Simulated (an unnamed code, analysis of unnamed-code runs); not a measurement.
# Monovacancy in Ni: vacancy formation, PBE-D3(BJ)

Subject: monovacancy in Ni. Wanted: its vacancy formation, in one set-up (PBE-D3(BJ), 64-site cell, PBE-D3(BJ) lattice, 420 eV, k: 3x3x3 Gamma-centred). The model is a cell of 64 host atoms with 1 Ni taken out. The formation energy is the energy of the cell with the vacancy less that of the same number of atoms in the perfect cell.

**The experiment.** Vacancy formation energy: 1.6 eV (“Anomalous Diffusion along Metal/Ceramic Interfaces”, 2018, arxiv:1807.04708). The runs below try to reproduce this.

Main program and level: unnamed code; plane-wave PAW DFT, PBE-D3(BJ); relaxation of all atoms of a defect supercell.

## Step 1: Set-up

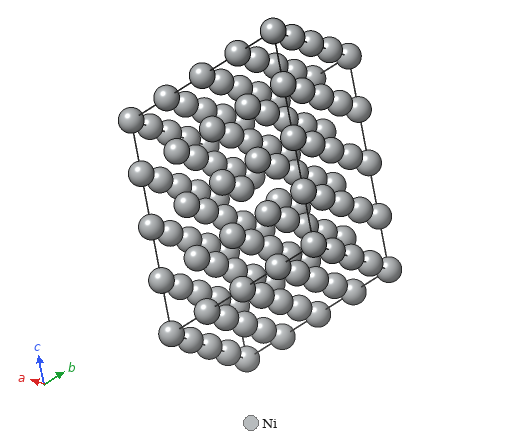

The starting structure, seen slightly off an axis (nickel light grey). Some periodic images of atoms are drawn too.

The cell holds 63 atoms: 63 Ni. Cell: a = 9.840 Å, b = 9.840 Å, c = 9.840 Å, α = 60.0°, β = 60.0°, γ = 60.0°. It derives from Ni (space group Fm-3m). Nearest the centre at fractional (0.500, 0.500, 0.500): Ni58 at 2.46 Å, Ni54 at 2.46 Å, Ni57 at 2.46 Å, Ni31 at 2.46 Å, Ni39 at 2.46 Å, Ni28 at 2.46 Å, Ni27 at 2.46 Å, Ni45 at 2.46 Å.

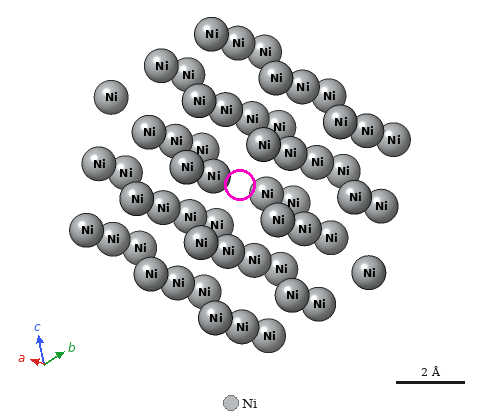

The atoms within 5 Å of the centre. A ring marks the centre wherever it is empty.

The host's primitive cell comes from a first run (plane-wave PAW DFT, PBE-D3(BJ); relaxation of the host's cell and atoms): vectors of 2.460, 2.460 and 2.460 Å. That is 10.53 Å³ an atom, 3.8 % under the diffraction cell's volume. The supercell is built on it.

## Step 2: Relaxation, charge 0

Every later number rests on the structure around the defect, so the atoms are relaxed at the host's lattice first.

Contents of relax/input.yaml:

```yaml
relax:
  f_tol: 0.02
  max_steps: 80
  escape_saddle: false
crystal:
  lattice:
    - [0.0, 6.95767881, 6.95767881]
    - [6.95767881, 0.0, 6.95767881]
    - [6.95767881, 6.95767881, 0.0]
  atoms:
    - { symbol: Ni, position: [0.0, 0.0, 0.0], spin: 0.7 }
    - { symbol: Ni, position: [0.0, 0.0, 0.25], spin: 0.7 }
    - { symbol: Ni, position: [0.0, 0.0, 0.5], spin: 0.7 }
    - { symbol: Ni, position: [0.0, 0.0, 0.75], spin: 0.7 }
    - { symbol: Ni, position: [0.0, 0.25, 0.0], spin: 0.7 }
    - { symbol: Ni, position: [0.0, 0.25, 0.25], spin: 0.7 }
    - { symbol: Ni, position: [0.0, 0.25, 0.5], spin: 0.7 }
    - { symbol: Ni, position: [0.0, 0.25, 0.75], spin: 0.7 }
    - { symbol: Ni, position: [0.0, 0.5, 0.0], spin: 0.7 }
    - { symbol: Ni, position: [0.0, 0.5, 0.25], spin: 0.7 }
    - { symbol: Ni, position: [0.0, 0.5, 0.5], spin: 0.7 }
    - { symbol: Ni, position: [0.0, 0.5, 0.75], spin: 0.7 }
    - { symbol: Ni, position: [0.0, 0.75, 0.0], spin: 0.7 }
    - { symbol: Ni, position: [0.0, 0.75, 0.25], spin: 0.7 }
    - { symbol: Ni, position: [0.0, 0.75, 0.5], spin: 0.7 }
    - { symbol: Ni, position: [0.0, 0.75, 0.75], spin: 0.7 }
    - { symbol: Ni, position: [0.25, 0.0, 0.0], spin: 0.7 }
    - { symbol: Ni, position: [0.25, 0.0, 0.25], spin: 0.7 }
    - { symbol: Ni, position: [0.25, 0.0, 0.5], spin: 0.7 }
    - { symbol: Ni, position: [0.25, 0.0, 0.75], spin: 0.7 }
    - { symbol: Ni, position: [0.25, 0.25, 0.0], spin: 0.7 }
    - { symbol: Ni, position: [0.25, 0.25, 0.25], spin: 0.7 }
    - { symbol: Ni, position: [0.25, 0.25, 0.5], spin: 0.7 }
    - { symbol: Ni, position: [0.25, 0.25, 0.75], spin: 0.7 }
    - { symbol: Ni, position: [0.25, 0.5, 0.0], spin: 0.7 }
    - { symbol: Ni, position: [0.25, 0.5, 0.25], spin: 0.7 }
    - { symbol: Ni, position: [0.25, 0.5, 0.5], spin: 0.7 }
    - { symbol: Ni, position: [0.25, 0.5, 0.75], spin: 0.7 }
    - { symbol: Ni, position: [0.25, 0.75, 0.0], spin: 0.7 }
    - { symbol: Ni, position: [0.25, 0.75, 0.25], spin: 0.7 }
    - { symbol: Ni, position: [0.25, 0.75, 0.5], spin: 0.7 }
    - { symbol: Ni, position: [0.25, 0.75, 0.75], spin: 0.7 }
    - { symbol: Ni, position: [0.5, 0.0, 0.0], spin: 0.7 }
    - { symbol: Ni, position: [0.5, 0.0, 0.25], spin: 0.7 }
    - { symbol: Ni, position: [0.5, 0.0, 0.5], spin: 0.7 }
    - { symbol: Ni, position: [0.5, 0.0, 0.75], spin: 0.7 }
    - { symbol: Ni, position: [0.5, 0.25, 0.0], spin: 0.7 }
    - { symbol: Ni, position: [0.5, 0.25, 0.25], spin: 0.7 }
    - { symbol: Ni, position: [0.5, 0.25, 0.5], spin: 0.7 }
    - { symbol: Ni, position: [0.5, 0.25, 0.75], spin: 0.7 }
    - { symbol: Ni, position: [0.5, 0.5, 0.0], spin: 0.7 }
    - { symbol: Ni, position: [0.5, 0.5, 0.25], spin: 0.7 }
    - { symbol: Ni, position: [0.5, 0.5, 0.75], spin: 0.7 }
    - { symbol: Ni, position: [0.5, 0.75, 0.0], spin: 0.7 }
    - { symbol: Ni, position: [0.5, 0.75, 0.25], spin: 0.7 }
    - { symbol: Ni, position: [0.5, 0.75, 0.5], spin: 0.7 }
    - { symbol: Ni, position: [0.5, 0.75, 0.75], spin: 0.7 }
    - { symbol: Ni, position: [0.75, 0.0, 0.0], spin: 0.7 }
    - { symbol: Ni, position: [0.75, 0.0, 0.25], spin: 0.7 }
    - { symbol: Ni, position: [0.75, 0.0, 0.5], spin: 0.7 }
    - { symbol: Ni, position: [0.75, 0.0, 0.75], spin: 0.7 }
    - { symbol: Ni, position: [0.75, 0.25, 0.0], spin: 0.7 }
    - { symbol: Ni, position: [0.75, 0.25, 0.25], spin: 0.7 }
    - { symbol: Ni, position: [0.75, 0.25, 0.5], spin: 0.7 }
    - { symbol: Ni, position: [0.75, 0.25, 0.75], spin: 0.7 }
    - { symbol: Ni, position: [0.75, 0.5, 0.0], spin: 0.7 }
    - { symbol: Ni, position: [0.75, 0.5, 0.25], spin: 0.7 }
    - { symbol: Ni, position: [0.75, 0.5, 0.5], spin: 0.7 }
    - { symbol: Ni, position: [0.75, 0.5, 0.75], spin: 0.7 }
    - { symbol: Ni, position: [0.75, 0.75, 0.0], spin: 0.7 }
    - { symbol: Ni, position: [0.75, 0.75, 0.25], spin: 0.7 }
    - { symbol: Ni, position: [0.75, 0.75, 0.5], spin: 0.7 }
    - { symbol: Ni, position: [0.75, 0.75, 0.75], spin: 0.7 }
basis:
  ecutwfc: 420
  xc_grid: 2
hamiltonian:
  xc: pbe
  dispersion: d3bj
kpoints:
  mp_grid: { grid: [3, 3, 3] }
magnetization:
  spin_polarized: true
scf:
  occupations: { method: methfessel_paxton, width: 0.1 }
  max_iter: 120
output:
  forces: true
checkpoint:
  write: "../relax.run"
  compress: false
  write_wavefunctions: true
  write_every: 100000
```

Launch:

```console
$ dft run input.yaml --threads 4 --pin off --max-ram 14131MiB --backend cpu --events-out ev --progress --plain --runs-dir out
```

Numbers of over 12 decimals in the logs are rounded to 6 here.

The log of the run:

```text
[... repeated set-up lines and file paths are left out, and long positions are rounded to six places ...]
Engine: dft, aarch64-unknown-linux-gnu
Pseudopotentials: kind: paw
Pseudopotential: Ni, paw, valence charge 18, recommended cutoff 420 eV (normal), Ni.paw
Functional definition: PBE
  parameter kappa = 0.804
  parameter beta = 0.066725
  exchange = pbe_x(kappa = kappa, mu = beta*pi^2/3)
  correlation = pbe_c(beta = beta)
Crystal: 63 atoms, lattice volume = 673.633 Å³
Basis set: ecut = 420 eV, 13323 PW (Γ), exchange–correlation on 144×144×144 points (8 copies of the dense FFT grid, shifted against one another)
Bands: 707, of which v1, the nominal top of the filled ones, is band 567 counted from 1 (566 counted from 0)
Symmetry: 48 space group operations
Space group: Fm-3m (ITA 225), of the structure as read, at distance tolerance 8.8e-5 Å
Magnetic group: BNS 225.116 (UNI 1618), of the structure as read, at distance tolerance 8.8e-5 Å
k-points: 4 of 27
Non-local potential: Ni, projectors of the file, l = 0: 3, l = 1: 2, l = 2: 3, l = 3: 1
PAW form: soft (Blöchl's): semilocal exchange-correlation on the pseudo side does not see the compensation charge
PAW one-centre angular grid: Ni, 590 points (default); XC on 64 Gauss nodes
Initial density: superposition of atomic densities (chi_scale 0.1, normalization cell)
Starting moments: Σ|m| = 44.1 μB on 63 of 63 sites
Initial wavefunctions: pseudopotential atomic-orbital guess
Functional: x = pbe(κ = 0.804, μ = 0.219515), c = pbe(β = 0.066725)
iter 1 solved again at ethr=3.05e-3 eV; its pass at ethr=3.10e-3 eV (dr2=3.45e1 eV) is discarded
SCF iter   1: F=—  HF=-367878.150750 eV  |F-HF|=—  |Δ(HF+E_count)|=         —  Δρ=7.81e-2 (↑1.66e-2 ↓7.81e-2)  dr2=3.46e1  dr2_m=6.59e0  M=49.330 μB ∫|m|=51.379 μB  β_m=0.30  ethr=3.05e-3  ⟨swp⟩=2.0  Hψ=23863  notcnv=0
Mixer restart at iter 1: flushing history
preconditioner: auto → Kerker (q_TF=auto, 2.976 Å⁻¹)  [metal: Δε(μ)=0.008 eV  Ē_g=8.359 eV  σ=0.100 eV  W_gap=0.05  n_scr=306 (ndim 8)  ℏωp=35.9 eV  f_vac=0.003  D(μ)=96.02/eV (n_scr^D=1458)]
spin=Collinear: Kerker preconditioning applied to the charge; magnetization (m = ρ↑ − ρ↓) channel mixes plain (no charge-response kernel on spin).
SCF iter   2: F=—  HF=-367874.963662 eV  |F-HF|=—  |Δ(HF+E_count)|=    3.19e0  Δρ=3.00e-2 (↑3.00e-2 ↓2.22e-2)  dr2=1.87e0  dr2_m=3.35e0  M=48.468 μB ∫|m|=51.225 μB  β_m=0.33  ethr=3.05e-3  ⟨swp⟩=2.8  Hψ=8992  notcnv=0
SCF iter   3: F=—  HF=-367896.503487 eV  |F-HF|=—  |Δ(HF+E_count)|=    2.15e1  Δρ=2.64e-2 (↑2.64e-2 ↓1.06e-2)  dr2=2.56e0  dr2_m=1.39e0  M=47.259 μB ∫|m|=50.941 μB  β_m=0.66  ethr=1.65e-4  ⟨swp⟩=2.0  Hψ=8648  notcnv=0  defer=881
SCF iter   4: F=—  HF=-367928.652351 eV  |F-HF|=—  |Δ(HF+E_count)|=    3.21e1  Δρ=1.92e-2 (↑1.83e-2 ↓1.92e-2)  dr2=6.64e0  dr2_m=3.01e-2  M=44.601 μB ∫|m|=50.102 μB  β_m=0.83  ethr=1.65e-4  ⟨swp⟩=2.5  Hψ=9078  notcnv=0  defer=881
SCF iter   5: F=—  HF=-367930.735735 eV  |F-HF|=—  |Δ(HF+E_count)|=    2.08e0  Δρ=1.54e-2 (↑1.07e-2 ↓1.54e-2)  dr2=2.91e0  dr2_m=4.01e-2  M=43.461 μB ∫|m|=49.265 μB  β_m=0.59  ethr=1.65e-4  ⟨swp⟩=2.0  Hψ=9118  notcnv=0  defer=880
SCF iter   6: F=—  HF=-367930.335361 eV  |F-HF|=—  |Δ(HF+E_count)|=   4.00e-1  Δρ=2.52e-3 (↑1.93e-3 ↓2.52e-3)  dr2=3.39e-1  dr2_m=2.02e-3  M=43.431 μB ∫|m|=49.235 μB  β_m=0.70  ethr=1.65e-4  ⟨swp⟩=2.0  Hψ=9727  notcnv=0  defer=880
SCF iter   7: F=—  HF=-367930.387785 eV  |F-HF|=—  |Δ(HF+E_count)|=         —  Δρ=1.40e-3 (↑1.19e-3 ↓1.40e-3)  dr2=4.15e-2  dr2_m=6.46e-3  M=42.996 μB ∫|m|=48.832 μB  β_m=0.70  ethr=2.99e-5  ⟨swp⟩=2.0  Hψ=7241  notcnv=0  defer=880
Mixer restart at iter 7: flushing history
SCF iter   8: F=—  HF=-367930.392182 eV  |F-HF|=—  |Δ(HF+E_count)|=   4.40e-3  Δρ=1.78e-3 (↑7.79e-4 ↓1.78e-3)  dr2=3.78e-2  dr2_m=3.94e-3  M=42.854 μB ∫|m|=48.692 μB  β_m=0.84  ethr=3.66e-6  ⟨swp⟩=2.0  Hψ=8651  notcnv=0  defer=880
SCF iter   9: F=—  HF=-367930.398837 eV  |F-HF|=—  |Δ(HF+E_count)|=   6.66e-3  Δρ=2.17e-3 (↑1.36e-3 ↓2.17e-3)  dr2=5.75e-2  dr2_m=2.17e-3  M=42.848 μB ∫|m|=48.682 μB  β_m=0.51  ethr=3.33e-6  ⟨swp⟩=2.1  Hψ=9834  notcnv=0  defer=880
SCF iter  10: F=—  HF=-367930.387888 eV  |F-HF|=—  |Δ(HF+E_count)|=   1.09e-2  Δρ=4.49e-4 (↑3.24e-4 ↓4.49e-4)  dr2=3.85e-3  dr2_m=1.02e-4  M=42.766 μB ∫|m|=48.595 μB  β_m=0.56  ethr=3.33e-6  ⟨swp⟩=2.0  Hψ=7953  notcnv=0  defer=880
SCF iter  11: F=—  HF=-367930.387279 eV  |F-HF|=—  |Δ(HF+E_count)|=   6.09e-4  Δρ=2.42e-4 (↑1.71e-4 ↓2.42e-4)  dr2=1.55e-3  dr2_m=1.12e-4  M=42.744 μB ∫|m|=48.571 μB  β_m=0.74  ethr=3.39e-7  ⟨swp⟩=2.0  Hψ=8249  notcnv=0  defer=880
SCF iter  12: F=—  HF=-367930.388015 eV  |F-HF|=—  |Δ(HF+E_count)|=   7.36e-4  Δρ=4.35e-4 (↑1.36e-4 ↓4.35e-4)  dr2=2.05e-3  dr2_m=1.97e-4  M=42.801 μB ∫|m|=48.627 μB  β_m=0.87  ethr=1.37e-7  ⟨swp⟩=2.0  Hψ=8046  notcnv=0  defer=880
SCF iter  13: F=—  HF=-367930.388153 eV  |F-HF|=—  |Δ(HF+E_count)|=   1.38e-4  Δρ=5.49e-4 (↑2.25e-4 ↓5.49e-4)  dr2=2.61e-3  dr2_m=1.87e-4  M=42.820 μB ∫|m|=48.648 μB  β_m=0.62  ethr=1.37e-7  ⟨swp⟩=2.0  Hψ=9760  notcnv=0  defer=880
[...]
SCF iter  23: F=—  HF=-367930.131012 eV  |F-HF|=—  |Δ(HF+E_count)|=   3.94e-5  S|Δr|=    0.00e0  Δρ=6.48e-5 (↑3.06e-5 ↓6.48e-5)  dr2=2.73e-5  dr2_m=6.72e-6  M=43.942 μB ∫|m|=49.832 μB  β_m=0.38  ethr=7.53e-10  ⟨swp⟩=2.1  Hψ=9428  notcnv=0  defer=880
SCF iter  24: F=—  HF=-367930.131019 eV  |F-HF|=—  |Δ(HF+E_count)|=   6.86e-6  S|Δr|=    0.00e0  Δρ=1.39e-4 (↑3.13e-5 ↓1.39e-4)  dr2=1.73e-4  dr2_m=2.02e-5  M=43.943 μB ∫|m|=49.835 μB  β_m=0.26  ethr=7.53e-10  ⟨swp⟩=2.0  Hψ=9244  notcnv=0  defer=880  recentre
SCF iter  25: F=-367930.131010 eV  HF=-367930.131014 eV  |F-HF|=3.73e-6  |Δ(HF+E_count)|=   5.13e-6  S|Δr|=    0.00e0  Δρ=3.26e-5 (↑1.08e-5 ↓3.26e-5)  dr2=5.22e-6  dr2_m=1.71e-6  M=43.943 μB ∫|m|=49.838 μB  ethr=7.53e-10  ⟨swp⟩=2.0  Hψ=16283  notcnv=0
SCF 1 converged in 25 iterations: F = -367930.131010 eV  dr2 = 5.22e-6
  greatest PAW one-centre occupation: 1.001 electrons in one spin orbital (limit 2), on the Ni atom at site 57 (counted from 0), in its partial waves of l = 1
relax step   1: F+E_penalty+E_count = -367930.13100991 eV  Δ(F+E_penalty+E_count) = +0.000e0 eV  max|allowed force component| = 2.221e-1 eV/Å  Δτ_max = 0.0000 Å  (25 SCF iters, dr2 threshold 1.00e-5 eV, accepted)
[...]
relax step   2: F+E_penalty+E_count = -367930.17095208 eV  Δ(F+E_penalty+E_count) = -3.994e-2 eV  max|allowed force component| = 1.519e-1 eV/Å  Δτ_max = 0.0111 Å  (17 SCF iters, dr2 threshold 3.08e-6 eV, accepted)
relax step   3: F+E_penalty+E_count = -367930.20276305 eV  Δ(F+E_penalty+E_count) = -3.181e-2 eV  max|allowed force component| = 8.496e-3 eV/Å  Δτ_max = 0.0231 Å  (19 SCF iters, dr2 threshold 1.44e-6 eV, accepted)
[...]
relax step   4: F+E_penalty+E_count = -367930.20276430 eV  Δ(F+E_penalty+E_count) = -1.252e-6 eV  max|allowed force component| = 8.570e-3 eV/Å  Δτ_max = 0.0000 Å  (7 SCF iters, accepted)
NSCF: frozen V_eff on 4 k-points
the band table was solved once a step of the walk had ended and its energy, with any forces and stress, was formed, with the checks that follow a solve (17272 applications of the Hamiltonian). They found nothing against the state; [...]
SCF converged after 7 iterations
Stability not checked: this state was not tested for a lower state beside it, because cold or Methfessel-Paxton smearing, or corrected tetrahedra, fill the levels in a way that the test cannot read (fill_not_monotonic; see scf.lower_state_search)
Magnetization: 43.9169 μB (588.9585 up, 545.0415 down)
Absolute magnetization: 49.8727 μB (∫|ρ↑−ρ↓|, with the PAW one-centre terms)
Spin contamination: 0.4898 ħ² per cell (⟨S²⟩ above its minimum at these occupations)
Per-site moments (μB) at R_I (Å): [(0.730500, 1.015414), (0.737170, 1.014012), (0.753409, 1.014012), [... 60 left out ...]
Free energy (F): -367930.202764 eV
Harris-Foulkes:  -367930.202764 eV  (|F-HF|=4.31e-9)
Internal energy: -367930.215499 eV  (E = F + TS)
E sigma→0 (E₀):  -367930.205948 eV
Entropy (-TS):   0.012734 eV (0.202 meV/atom)
Fermi energy:    18.582111 eV
--- Per-component energies (eV) ---
  E_band       = -17541.869076
  E_kinetic    = 17800.398924
  E_local      = -216658.870384  (includes V_loc(G=0)·N_el)
  E_nonlocal   = 40013.554237
  E_hartree    = 90621.182377
  E_xc         = -5359.158433
  E_vxc        = -6911.756117  (∫ρ·V_xc dr)
  E_paw        = -102641.643520  (= ΣΔE_a)
  E_vpaw       = -33027.591612  (= ΣTr[D̂ρ^β])
  E_aug_tail   = 0.034928  (compensation charges beyond the density's cutoff)
  E_ewald      = -191676.018841
  E_disp       = -29.694787  (pairwise vdW)
  E_smearing   = 0.012734  (= −TS)
  E_closure    = 0.000000  (closes the sum)
  Σ components = -367930.202764   (vs F -367930.202764, Δ=0.00e0)
--- Forces (eV/Å), atoms counted from 1 ---
  atom   1  Ni     0.00000000     0.00000000     0.00000000
  atom   2  Ni     0.00265387     0.00265387    -0.00000000
  [... 24 atoms left out ...]
  atom  27  Ni     0.00000000    -0.00246849    -0.00246849
  atom  28  Ni     0.00246849     0.00000000    -0.00246849
  [... 2 atoms left out ...]
  atom  31  Ni     0.00246849    -0.00246849    -0.00000000
  [... 8 atoms left out ...]
  atom  40  Ni     0.00000000     0.00246849    -0.00246849
  [... 1 atom left out ...]
  atom  42  Ni    -0.00246849    -0.00246849     0.00000000
  atom  43  Ni     0.00246849     0.00246849    -0.00000000
  [... 1 atom left out ...]
  atom  45  Ni     0.00000000    -0.00246849     0.00246849
  [... 8 atoms left out ...]
  atom  54  Ni    -0.00246849     0.00246849     0.00000000
  [... 2 atoms left out ...]
  atom  57  Ni    -0.00246849     0.00000000     0.00246849
  atom  58  Ni    -0.00000000     0.00246849     0.00246849
  [... 5 atoms left out ...]
  max |Σ_I F_I| component: 9.87e-18 eV/Å
--- Band table (eV; the first three rows and the last of 8) ---
  k-point 0 ↑: bands = ["-85.2082", "-85.1979", "-85.1979", "-85.1979", [... 699 left out ...] "31.8022", "33.2283", "33.2614", "33.2614"]
  k-point 1 ↑: bands = ["-85.2063", "-85.2016", "-85.1978", "-85.1978", [... 699 left out ...] "31.5479", "31.5479", "32.0717", "32.0908"]
  [... further k-points left out ...]
--- Relaxed structure (4 steps of the walk, 4 accepted, 0 SCFs on fresh bases) ---
  F+E_penalty+E_count = -367930.20276430 eV   max|allowed force component| = 8.570e-3 eV/Å
  atoms:
    - { symbol: Ni, position: [0, 0, 0] }
    - { symbol: Ni, position: [0, 0, 0.250173] }
    [... 24 atoms left out ...]
    - { symbol: Ni, position: [0.253475, 0.5, 0.500000] }
    - { symbol: Ni, position: [0.253475, 0.500000, 0.746525] }
    [... 2 atoms left out ...]
    - { symbol: Ni, position: [0.253475, 0.746525, 0.500000] }
    [... 8 atoms left out ...]
    - { symbol: Ni, position: [0.500000, 0.253475, 0.746525] }
    [... 1 atom left out ...]
    - { symbol: Ni, position: [0.5, 0.5, 0.253475] }
    - { symbol: Ni, position: [0.5, 0.5, 0.746525] }
    [... 1 atom left out ...]
    - { symbol: Ni, position: [0.500000, 0.746525, 0.253475] }
    [... 8 atoms left out ...]
    - { symbol: Ni, position: [0.746525, 0.253475, 0.500000] }
    [... 2 atoms left out ...]
    - { symbol: Ni, position: [0.746525, 0.500000, 0.253475] }
    - { symbol: Ni, position: [0.746525, 0.5, 0.500000] }
    [... 5 atoms left out ...]
```

It took 18 min on 4 threads of Arm Neoverse V2, shared host; peak memory 11 GiB; 70 min of CPU time.

[end of part 1 of 2]

[Logs are printed without paths, hosts, clocks, repeated set-up lines and the standing remarks that a program may print on its own settings, such as how far it seeks lower states.]

[Hosts, paths, dates, database ids (printed as entryN), source tags and the programs' standing remarks are cut or masked in the printed files.]

[For some hosts the program warned that the k-mesh of the response run may be too coarse for force constants and the static dielectric constant; such warnings are not shown here.]
